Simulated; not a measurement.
# Moving the knobs of a GW run on In2S3 (R-3c)

A base run on In2S3 (R-3c), then changed inputs.

Program: an electronic-structure code. Level of theory: G0W0 on LDA, plane waves, PAW; PAW set soft_1. Results are calculated unless marked as measured.

### 1. The starting structure

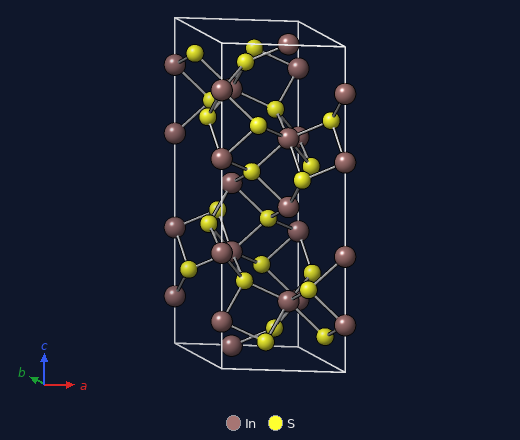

The starting structure, seen slightly off an axis (indium brown, sulfur yellow). This picture shows the conventional cell, with its axes. Some periodic images of atoms are drawn too.

Geometry: measured cell, ions relaxed with LDA. The runs that relaxed it are not among those shown.

### 2. The base run: 2×2×2 mesh, 495 empty bands, screening to 100 eV, PAW set soft_1 files

Now the one-shot GW correction: screening in the RPA, then the self-energy of the levels asked for. This step takes PAW set soft_1 files.

The input, input.yaml:

```yaml
crystal:
  lattice:
    - [3.2805, 1.8939975581, 5.8566666667]
    - [-3.2805, 1.8939975581, 5.8566666667]
    - [0.0, -3.7879951162, 5.8566666667]
  atoms:
    - { symbol: In, position: [0.3553784726, 0.3553784726, 0.3553784726] }
    - { symbol: In, position: [0.1446215274, 0.1446215274, 0.1446215274] }
    - { symbol: In, position: [0.6446215274, 0.6446215274, 0.6446215274] }
    - { symbol: In, position: [0.8553784726, 0.8553784726, 0.8553784726] }
    - { symbol: S, position: [0.5468948785, 0.9531051215, 0.25] }
    - { symbol: S, position: [0.25, 0.5468948785, 0.9531051215] }
    - { symbol: S, position: [0.9531051215, 0.25, 0.5468948785] }
    - { symbol: S, position: [0.4531051215, 0.0468948785, 0.75] }
    - { symbol: S, position: [0.75, 0.4531051215, 0.0468948785] }
    - { symbol: S, position: [0.0468948785, 0.75, 0.4531051215] }
kpoints:
  mp_grid: { grid: [2, 2, 2] }
hamiltonian:
  xc: lda
  pseudopotentials: { kind: paw, paw: { folder: soft_1 }, xc_functional: pbe }
scf:
  occupations: { method: fixed }
gw:
  n_empty_bands: 495
  ecut_chi: 100
  qp_bands: [v3, c3]
  qp_kpoints: band_edges
  screening: { model: contour_deformation }
```

The run is started by

```bash
$ dft run input.yaml --threads 4 --pin off --max-ram 138240MiB --backend cuda --events-out ev --progress --plain --runs-dir out --devices 1 --max-vram 26GiB
```

Numbers of over 12 decimals in the logs are rounded to 6 here.

The log of the run:

```text
GPUs: using 1 of 1 available (devices: 1).
Engine: dft, x86_64-unknown-linux-gnu
Pseudopotentials: kind: paw
Pseudopotential: In, paw, valence charge 13, recommended cutoff 420 eV (normal), soft_1/In.paw
Pseudopotential: S, paw, valence charge 6, recommended cutoff 420 eV (normal), soft_1/S.paw
Functional definition: SPW92
  exchange = slater_x
  correlation = pw_c
device memory: the entry about to start is reckoned to put 5.3 GiB on a device that reports 67.5 GiB free (of which the cap on the GPU budget leaves the run 26.0 GiB)
GPU FFT provider: cuFFT
GPU libraries: cuBLAS 13.8.2, cuFFT 12.4.0, cuSOLVER 12.3.4
Crystal: 10 atoms, lattice volume = 218.334 Å³
Basis set: ecut = 420 eV, 4243 PW (Γ)
Bands: 54, of which v1, the nominal top of the filled ones, is band 44 counted from 1 (43 counted from 0)
Symmetry: 12 space group operations
Space group: R-3c (ITA 167), of the structure as read, at distance tolerance 6.0e-5 Å
k-points: 4 of 8
Non-local potential: In, projectors of the file, l = 0: 2, l = 1: 2, l = 2: 2, l = 3: 1
Non-local potential: S, projectors of the file, l = 0: 2, l = 1: 2, l = 2: 1
PAW form: soft (Blöchl's): semilocal exchange-correlation on the pseudo side does not see the compensation charge
PAW frozen core: In, regenerated for the run's functional, and the local potential with it (the file was generated under x = pbe(κ = 0.804, μ = 0.219515), c = pbe(β = 0.066725))
PAW frozen core: S, regenerated for the run's functional, and the local potential with it (the file was generated under x = pbe(κ = 0.804, μ = 0.219515), c = pbe(β = 0.066725))
PAW one-centre angular grid: In, 590 points (default); XC on 64 Gauss nodes
PAW one-centre angular grid: S, 110 points (default); XC on 64 Gauss nodes
Initial density: superposition of atomic densities (chi_scale 0.1, normalization cell, long waves kept (reshape's long-wave potential 0.00 eV rms))
Initial wavefunctions: pseudopotential atomic-orbital guess
GPU buffer pool allocated for 110592 grid points (all kernels)
GPU transforms: local potential and band sums: pruned to the plane-wave sphere, on 48×48×48
Functional: x = slater, c = lda
SCF iter   1: F=—  HF=-27051.981477 eV  |F-HF|=—  |Δ(HF+E_count)|=         —  Δρ=2.95e-2  dr2=1.55e0  ethr=3.10e-3  ⟨swp⟩=5.2  Hψ=743  notcnv=0  defer=30
preconditioner: auto → Resta (q_TF=auto, 2.345 Å⁻¹)  ε∞=4.1  [insulator: Δε(μ)=0.699 eV  Ē_g=13.307 eV  n_scr=58 (ndim 8)  ℏωp=23.6 eV  f_vac=0.002  ε∞_Penn≈4.1]
SCF iter   2: F=—  HF=-27051.599092 eV  |F-HF|=—  |Δ(HF+E_count)|=   3.82e-1  Δρ=1.58e-2  dr2=3.85e-1  ethr=1.76e-3  ⟨swp⟩=2.0  Hψ=261  notcnv=0  defer=31
SCF iter   3: F=—  HF=-27051.491328 eV  |F-HF|=—  |Δ(HF+E_count)|=   1.08e-1  Δρ=2.07e-3  dr2=1.15e-2  ethr=4.38e-4  ⟨swp⟩=2.8  Hψ=285  notcnv=0  defer=32
[...]
NSCF: frozen V_eff on 1 k-points
SCF converged after 8 iterations
Free energy (F): -27051.490190 eV
Harris-Foulkes:  -27051.490190 eV  (|F-HF|=3.54e-9)
Internal energy: -27051.490190 eV  (E = F + TS)
E sigma→0 (E₀):  -27051.490190 eV
Fermi energy:    6.747979 eV
--- Per-component energies (eV) ---
  E_band       = -169.879580
  E_kinetic    = 1518.470792
  E_local      = -5541.923033  (includes V_loc(G=0)·N_el)
  E_nonlocal   = 1538.368711
  E_hartree    = 2179.940013
  E_xc         = -1093.456404
  E_vxc        = -855.870862  (∫ρ·V_xc dr)
  E_paw        = -19747.963541  (= ΣΔE_a)
  E_vpaw       = -1188.808091  (= ΣTr[D̂ρ^β])
  E_aug_tail   = 0.000295  (compensation charges beyond the density's cutoff)
  E_ewald      = -5906.984348
  E_core_change = 2.057324  (= ΣΔE_core)
  E_smearing   = -0.000000  (= −TS)
  E_closure    = 0.000000  (closes the sum)
  Σ components = -27051.490190   (vs F -27051.490190, Δ=0.00e0)
--- Band table (eV) ---
  k-point 0: bands = [... 40 lower, 6.6370, 6.6370, 6.6817, 6.6817, 7.2324, 9.2394, 9.6459, 11.7704, ... 6 higher]
  k-point 1: bands = [... 40 lower, 5.9173, 5.9173, 6.7267, 6.7267, 9.0658, 9.0658, 9.9656, 9.9656, ... 6 higher]
  k-point 2: bands = [... 40 lower, 5.9960, 6.3072, 6.7009, 6.7480, 9.4602, 9.5641, 9.6168, 10.3731, ... 6 higher]
  k-point 3: bands = [... 40 lower, 6.6179, 6.6179, 6.6179, 6.6179, 8.9757, 8.9757, 10.2280, 10.2280, ... 6 higher]
--- G₀W₀: contour deformation, 7 samples at zero and on the imaginary axis and 1 off it, 8 q-points, 495 empty bands' worth ---
  eigenvalues of the whole cell's RPA ε∞ on this k-mesh (on a slab, of 1 + 4πα/V) = 30.4655, 50.7121, 50.7121; static W/v taken at q = 0 is 0.022843
  bands read: the sum over 539 bands ends inside a degenerate multiplet in 3 slots, whose members it reads at an even weight; the widest, k=0: bands 539 to 540 (counted from 1) at 1/2 each
  gw.qp_kpoints: band_edges: 4 of 4 stored k-points solved, in 1 pass; an edge of the gap read off the rows below is read off those points alone
    ik  band        ε_KS         Σx   Σc(E_QP)       V_xc       Z   E_QP_lin       E_QP  E_QP is
     0    42      6.6370   -19.1038     2.3666   -16.5573  0.6999     6.4550     6.4572  root
     0    43      6.6817   -18.3527     2.4031   -15.7742  0.6953     6.5041     6.5062  root
     0    44      6.6817   -18.3527     2.4031   -15.7742  0.6953     6.5041     6.5062  root
     0    45      7.2324   -11.9336    -4.1122   -16.5667  0.7364     7.7924     7.7532  root
     0    46      9.2394   -11.2998    -3.7491   -15.4251  0.7149     9.6275     9.6155  root
     0    47      9.6459    -8.7346    -4.3747   -13.5428  0.7338    10.0993    10.0794  root
     1    42      5.9173   -18.0680     2.5838   -15.2950  0.6856     5.7267     5.7280  root
     1    43      6.7267   -18.5527     2.3521   -16.0247  0.6966     6.5487     6.5508  root
[...]
3    44      6.6179   -18.6846     2.4268   -16.0734  0.6962     6.4312     6.4335  root
     3    45      8.9757   -10.5034    -4.0113   -14.9421  0.7270     9.4207     9.4031  root
     3    46      8.9757   -10.5034    -4.0113   -14.9421  0.7270     9.4207     9.4031  root
     3    47     10.2280    -9.3540    -4.5029   -14.3091  0.7313    10.7000    10.6803  root
```

Wall time 7.6 s (1 × NVIDIA H100 80GB HBM3 (shared by 3 runs) with 4 threads of AMD EPYC 7R13 (Zen 3), shared host); peak memory 1.5 GiB.

Numbers from this step:

```
bands summed                                 : 539
RPA ε∞ on this mesh (eigenvalues)            : 30.47, 50.71, 50.71
plane waves in the screening matrix          : 495
q-points in the mesh                         : 8
G0W0 gap on the mesh                         : 1.189 eV
k of the valence top                         : 0, -0.5, -0.5
k of the conduction bottom                   : 0, 0, 0
starting gap on the mesh                     : 0.4844 eV
Z at the valence top                         : 0.6968
Z at the conduction bottom                   : 0.7364
least direct G0W0 gap on the computed points : 1.247 eV
```

The gap on the mesh goes from 0.48 eV to 1.19 eV, a correction of +0.70 eV. Between the two edge states, bare exchange in place of the xc potential would open the gap by 7.20 eV, and correlation takes back 6.49 eV.

### 3. Variant: potentials

Other atomic data (norm-conserving) test the pseudisation: the cutoff goes from 420 to 952.399 eV, with the same valence electrons.

This step: G0W0 on LDA, plane waves, norm-conserving pseudopotentials.

input.yaml, as its differences from that of step 2:

```diff
@@ -20,3 +20,3 @@
   xc: lda
-  pseudopotentials: { kind: paw, paw: { folder: soft_1 }, xc_functional: pbe }
+  pseudopotentials: { kind: nc }
 scf:
```

The log of the run:

```text
GPUs: using 1 of 1 available (devices: 1).
[...]
GPU FFT provider: cuFFT
GPU libraries: cuBLAS 13.8.2, cuFFT 12.4.0, cuSOLVER 12.3.4
Crystal: 10 atoms, lattice volume = 218.334 Å³
Basis set: ecut = 952.398519 eV, 14603 PW (Γ)
Bands: 54, of which v1, the nominal top of the filled ones, is band 44 counted from 1 (43 counted from 0)
[... 1 set-up line as in the run before ...]
[...]
k-points: 4 of 8
[...]
GPU buffer pool allocated for 373248 grid points (all kernels)
[...]
SCF iter   1: F=—  HF=-9022.190405 eV  |F-HF|=—  |Δ(HF+E_count)|=         —  Δρ=2.98e-2  dr2=1.51e0  ethr=3.10e-3  ⟨swp⟩=5.0  Hψ=713  notcnv=0  defer=31
[...]
SCF iter   8: F=-9021.775854 eV  HF=-9021.775854 eV  |F-HF|=1.38e-8  |Δ(HF+E_count)|=   4.93e-8  Δρ=3.84e-6  dr2=2.83e-8  ethr=1.14e-10  ⟨swp⟩=17.0  Hψ=1314  notcnv=0
SCF 1 converged in 8 iterations: F = -9021.775854 eV  dr2 = 2.83e-8
[...]
0    42      6.7537   -19.1406     2.3867   -16.5953  0.6991     6.5933     6.5950  root
     0    43      6.8053   -18.3871     2.4143   -15.8141  0.6946     6.6450     6.6467  root
     0    44      6.8053   -18.3871     2.4143   -15.8141  0.6946     6.6450     6.6467  root
     0    45      7.3397   -12.0069    -4.0492   -16.6527  0.7358     7.9664     7.9363  root
     0    46      9.3537   -11.3479    -3.7262   -15.4819  0.7142     9.7774     9.7615  root
     0    47      9.7677    -8.7953    -4.3582   -13.6116  0.7317    10.2503    10.2257  root
     1    42      6.0374   -18.0825     2.5972   -15.3122  0.6860     5.8631     5.8643  root
     1    43      6.8471   -18.5879     2.3672   -16.0640  0.6958     6.6887     6.6903  root
[...]
3    44      6.7380   -18.7169     2.4413   -16.1099  0.6955     6.5704     6.5723  root
     3    45      9.0890   -10.5492    -3.9832   -14.9998  0.7263     9.5821     9.5563  root
     3    46      9.0890   -10.5492    -3.9832   -14.9998  0.7263     9.5821     9.5563  root
     3    47     10.3420    -9.4236    -4.4810   -14.3841  0.7304    10.8479    10.8215  root
[key lines of the parts left out:]
SCF converged after 8 iterations
Free energy (F): -9021.775854 eV
Fermi energy:    6.866536 eV
```

Wall time 18 s (1 × NVIDIA H100 80GB HBM3 (shared by 3 runs) with 4 threads); peak memory 2.2 GiB.

The G0W0 gap on the mesh is 1.234 eV.

Against the base:

| setting | base | variant |
| --- | --- | --- |
| files | PAW set soft_1 | norm-conserving |

| quantity | variant | base |
| --- | --- | --- |
| starting gap on the mesh | 0.473 | 0.484 |
| G0W0 gap on the mesh | 1.234 | 1.189 |
| least direct G0W0 gap on the computed points | 1.290 | 1.247 |
| Z at the valence top | 0.696 | 0.697 |
| Z at the conduction bottom | 0.736 | 0.736 |

### 4. Variant: potentials

This step: G0W0 on LDA, plane waves, PAW.

input.yaml, as its differences from that of step 3:

```diff
@@ -20,3 +20,3 @@
   xc: lda
-  pseudopotentials: { kind: nc }
+  pseudopotentials: { kind: paw, source: dft }
 scf:
```

The log of the run:

```text
GPUs: using 1 of 1 available (devices: 1).
[...]
GPU FFT provider: cuFFT
GPU libraries: cuBLAS 13.8.2, cuFFT 12.4.0, cuSOLVER 12.3.4
Crystal: 10 atoms, lattice volume = 218.334 Å³
Basis set: ecut = 710 eV, 9367 PW (Γ)
Bands: 72, of which v1, the nominal top of the filled ones, is band 60 counted from 1 (59 counted from 0)
[... 1 set-up line as in the run before ...]
[...]
k-points: 4 of 8
[...]
GPU buffer pool allocated for 373248 grid points (all kernels)
[...]
SCF iter   1: F=—  HF=-40528.677903 eV  |F-HF|=—  |Δ(HF+E_count)|=         —  Δρ=3.48e-2  dr2=1.64e0  ethr=3.10e-3  ⟨swp⟩=5.0  Hψ=904  notcnv=0  defer=38
[...]
SCF iter   8: F=-40528.194004 eV  HF=-40528.194004 eV  |F-HF|=3.70e-9  |Δ(HF+E_count)|=   9.82e-8  Δρ=3.55e-6  dr2=2.83e-8  ethr=8.33e-11  ⟨swp⟩=13.5  Hψ=1273  notcnv=0
SCF 1 converged in 8 iterations: F = -40528.194004 eV  dr2 = 2.83e-8
[...]
0    58      7.5594   -19.1072     2.3875   -16.5659  0.7001     7.4041     7.4056  root
     0    59      7.6041   -18.3559     2.4149   -15.7804  0.6956     7.4419     7.4436  root
     0    60      7.6041   -18.3559     2.4149   -15.7804  0.6956     7.4419     7.4436  root
     0    61      8.1569   -11.9628    -4.1081   -16.5926  0.7363     8.7224     8.6785  root
     0    62     10.1631   -11.3087    -3.7446   -15.4369  0.7151    10.5596    10.5466  root
     0    63     10.5689    -8.7480    -4.3746   -13.5561  0.7341    11.0234    11.0025  root
     1    58      6.8399   -18.0718     2.5928   -15.3013  0.6856     6.6615     6.6624  root
     1    59      7.6494   -18.5556     2.3674   -16.0318  0.6968     7.4914     7.4930  root
[...]
3    60      7.5404   -18.6880     2.4415   -16.0808  0.6965     7.3728     7.3747  root
     3    61      9.8988   -10.5106    -4.0056   -14.9526  0.7270    10.3549    10.3351  root
     3    62      9.8988   -10.5106    -4.0056   -14.9526  0.7270    10.3549    10.3351  root
     3    63     11.1520    -9.3742    -4.4994   -14.3287  0.7338    11.6270    11.6070  root
[key lines of the parts left out:]
SCF converged after 8 iterations
Free energy (F): -40528.194004 eV
Fermi energy:    7.670910 eV
```

Run time: 12 s. Hardware: 1 × NVIDIA H100 80GB HBM3 (shared by 3 runs) with 4 threads; peak memory 1.9 GiB; 16 s of CPU time.

The G0W0 gap on the mesh is 1.172 eV.

Against the base:

```csv
setting,base,variant
files,PAW set soft_1,hard PAW
```

```csv
quantity,variant,base
starting gap on the mesh,0.486,0.484
G0W0 gap on the mesh,1.172,1.189
least direct G0W0 gap on the computed points,1.235,1.247
Z at the valence top,0.697,0.697
Z at the conduction bottom,0.736,0.736
```

### 5. Variant: frequency model

A plasmon pole stands in for the full frequency dependence of the screening; this run shows what that costs in accuracy.

This step: G0W0 on LDA, plane waves, PAW; PAW set soft_1.

input.yaml, as its differences from that of step 4:

```diff
@@ -20,3 +20,3 @@
   xc: lda
-  pseudopotentials: { kind: paw, source: dft }
+  pseudopotentials: { kind: paw, paw: { folder: soft_1 }, xc_functional: pbe }
 scf:
@@ -28,2 +28,2 @@
   qp_kpoints: band_edges
-  screening: { model: contour_deformation }
+  screening: { model: godby_needs }
```

The log of the run:

```text
GPUs: using 1 of 1 available (devices: 1).
[...]
GPU FFT provider: cuFFT
GPU libraries: cuBLAS 13.8.2, cuFFT 12.4.0, cuSOLVER 12.3.4
Crystal: 10 atoms, lattice volume = 218.334 Å³
Basis set: ecut = 420 eV, 4243 PW (Γ)
Bands: 54, of which v1, the nominal top of the filled ones, is band 44 counted from 1 (43 counted from 0)
[... 1 set-up line as in the run before ...]
[...]
k-points: 4 of 8
[...]
GPU buffer pool allocated for 110592 grid points (all kernels)
[...]
SCF iter   1: F=—  HF=-27051.981477 eV  |F-HF|=—  |Δ(HF+E_count)|=         —  Δρ=2.95e-2  dr2=1.55e0  ethr=3.10e-3  ⟨swp⟩=5.2  Hψ=743  notcnv=0  defer=30
[...]
SCF iter   8: F=-27051.490190 eV  HF=-27051.490190 eV  |F-HF|=3.54e-9  |Δ(HF+E_count)|=   3.24e-8  Δρ=2.50e-6  dr2=2.19e-8  ethr=1.14e-10  ⟨swp⟩=14.2  Hψ=952  notcnv=0
SCF 1 converged in 8 iterations: F = -27051.490190 eV  dr2 = 2.19e-8
[...]
0    42      6.6370   -19.1038     2.3661   -16.5573  0.7629     6.4565     6.4568  root
     0    43      6.6817   -18.3527     2.4010   -15.7742  0.7597     6.5039     6.5041  root
     0    44      6.6817   -18.3527     2.4010   -15.7742  0.7597     6.5039     6.5041  root
     0    45      7.2324   -11.9336    -3.9571   -16.5667  0.7897     7.9110     7.9084  root
     0    46      9.2394   -11.2998    -3.6468   -15.4251  0.7752     9.7191     9.7179  root
     0    47      9.6459    -8.7346    -4.2964   -13.5428  0.7897    10.1590    10.1577  root
     1    42      5.9173   -18.0680     2.5538   -15.2950  0.7598     5.6975     5.6980  root
     1    43      6.7267   -18.5527     2.3473   -16.0247  0.7611     6.5457     6.5460  root
[...]
3    44      6.6179   -18.6846     2.4243   -16.0734  0.7609     6.4307     6.4310  root
     3    45      8.9757   -10.5034    -3.9022   -14.9421  0.7848     9.5140     9.5122  root
     3    46      8.9757   -10.5034    -3.9022   -14.9421  0.7848     9.5140     9.5122  root
     3    47     10.2280    -9.3540    -4.3896   -14.3091  0.7899    10.7959    10.7936  root
[key lines of the parts left out:]
SCF converged after 8 iterations
Free energy (F): -27051.490190 eV
Fermi energy:    6.747979 eV
```

Wall time 11 s (1 × NVIDIA H100 80GB HBM3 (shared by 3 runs) with 4 threads); peak memory 1.6 GiB.

The G0W0 gap on the mesh is 1.344 eV.

Against the base:

| setting | base | variant |
| --- | --- | --- |
| frequency model | contour deformation | plasmon pole |

```
                                    quantity  variant   base
                    starting gap on the mesh    0.484  0.484
                        G0W0 gap on the mesh    1.344  1.189
least direct G0W0 gap on the computed points    1.404  1.247
                        Z at the valence top    0.761  0.697
                  Z at the conduction bottom    0.790  0.736
```

### 6. What came out

- base: 1.19 eV, 7.6 s
- potentials: 1.23 eV, 18 s
- potentials: 1.17 eV, 12 s
- frequency model: 1.34 eV, 11 s

In words: Potentials: the gap moves by +0.05 eV and the time by a factor of 2.3 (the plane-wave cutoff goes from 420 to 952.399 eV). Potentials: the gap moves by −0.02 eV (the plane-wave cutoff goes from 420 to 710 eV). Frequency model: the gap moves by +0.16 eV. All runs here use a coarse mesh and modest cutoffs; they test settings and are not final values. The 2×2×2 mesh is coarse for this cell (its supercell is 14 Å along the shortest edge). The RPA ε∞ on it, from the LDA start, is 30.47 and 50.71; such meshes misread the long-range screening, most where the gap is narrow. The RPA ε∞ on this mesh reaches over 25; with a narrow direct gap a coarse mesh can overstate it, and the correction is then too small. The many-body steps are scalar-relativistic: spin-orbit coupling is not in them.

[Paths, hosts, dates, memory and timing lines, banners, echoed tables and standing remarks are left out of the program output.]

[Logs are printed without paths, hosts, clocks, repeated set-up lines and the standing remarks that a program may print on its own settings, such as how far it seeks lower states.]

[Runs of the session that timed out or met a known fault of the program may be left out.]

[Cells called generated may have been cut or substituted from an entry of the Crystallography Open Database or the Materials Project.]

[Hosts, paths, dates, database ids (printed as entryN), source tags and the programs' standing remarks are cut or masked in the printed files.]
